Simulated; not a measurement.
# The crystal structure of CaZn₂Sb₂

CaZn₂Sb₂, trigonal, space group P3̄m1 (No. 164), a = 4.550 Å and c = 7.580 Å. The picture shows the structure after relaxing cell and atoms with RPBE.

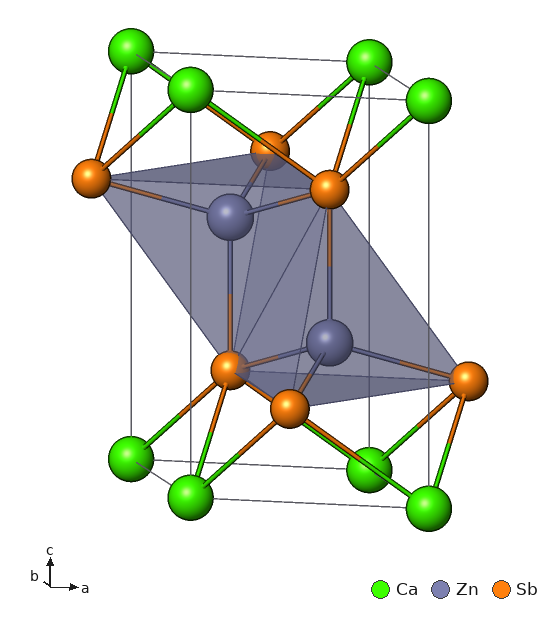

The Zn atoms sit inside the shaded polyhedra. Thin lines mark the conventional cell. Atoms beyond the cell are drawn where they complete the neighbours of those inside.

Around each Ca lie six Sb, at the corners of an octahedron, 3.28 Å away. Each Zn has four Sb neighbours, 2.75–2.85 Å away, at the corners of a tetrahedron. The CaSb₆ octahedra share edges with one another. The ZnSb₄ tetrahedra share edges and corners with one another. Each Sb is bound to three Ca and four Zn. The bonds link all atoms into one three-dimensional net.

The conventional cell holds 1 formula unit in 135.9 Å³, which makes a density of 5.06 g/cm³.

Cost of the run (cell relaxation, RPBE, CaZn2Sb2, 5 atoms, k-mesh 9×9×4, cutoff 420 eV): 14 s of wall time on 8 threads of Arm Neoverse V1, shared host.
